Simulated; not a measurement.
# Electron bands of Cu₃N

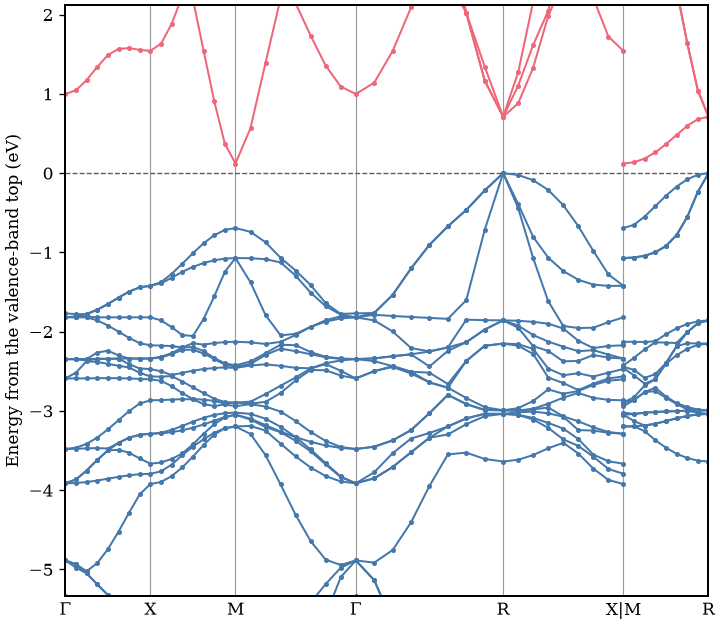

Cu₃N (space group Pm3̄m, No. 221); a = 3.807 Å. These bands were taken from a PBEsol calculation by the program (a plane-wave cutoff of 420 eV and 6 × 6 × 6 k-points). Dots are the computed points. Zero is the top of the valence band.

Along this path the valence-band top lies at R and the conduction-band bottom at M. That makes an indirect gap of 0.12 eV. Vertical transitions start at 0.65 eV, between M and R (about 50 % of the way from M). PBEsol as a rule gives too small a gap, so the measured one is probably larger.

The run (SCF and bands, PBEsol, Cu3N, 4 atoms, k-mesh 6×6×6, cutoff 420 eV) took 3.7 s on 4 threads of Intel Xeon at 2.50GHz (Skylake/Cascade Lake), shared host.
